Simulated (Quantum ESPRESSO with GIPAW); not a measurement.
# Reading a static ³¹P powder pattern: BPO₄

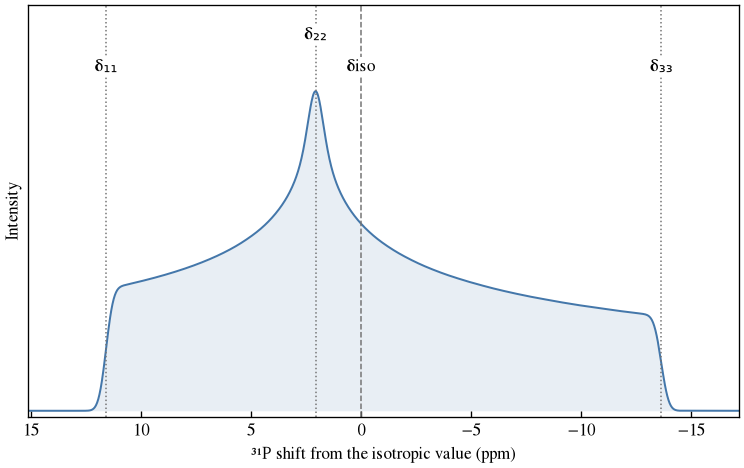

BPO₄, trigonal, space group P3₁21 (No. 152). GIPAW with PBEsol, as programmed for Quantum ESPRESSO, gave the shielding tensors, after the atoms had been relaxed in the given cell. The plot shows what the P site would give in a powder that doesn't spin, from the shielding tensor alone; couplings to other nuclei are left out, and 0.63 ppm of broadening is added. No reference line is used, so all values count from the isotropic shift.

Each P atom has four O at 1.53 to 1.54 Å, all of them bridging. The pattern's two ends give δ₁₁ = 11.6 ppm and δ₃₃ = −13.6 ppm, its peak δ₂₂ = 2.1 ppm. The span is 25.2 ppm and the skew 0.25. Fast spinning at the magic angle would gather all this into one line at zero, the mean of the three. NMR of BPO₄ has been measured on another structure (I4̄).

Unless a measurement is named, the values are calculated.

Wall times in the study that this comes from, which may hold more runs than are used here (PBEsol, BPO4, 18 atoms, k-mesh 4×4×2, cutoff 55 Ry), all on 8 MPI ranks of Arm Neoverse V2, shared host:

| program | run | wall time |
| --- | --- | --- |
| Quantum ESPRESSO's pw.x | SCF | 82 s |
| Quantum ESPRESSO's gipaw.x | NMR shieldings | 6.2 min |

Each time is that of one step. Some steps read the files of earlier runs, which need not all be listed here.

[This study's Quantum ESPRESSO runs used a patched development version (8.0dev).]
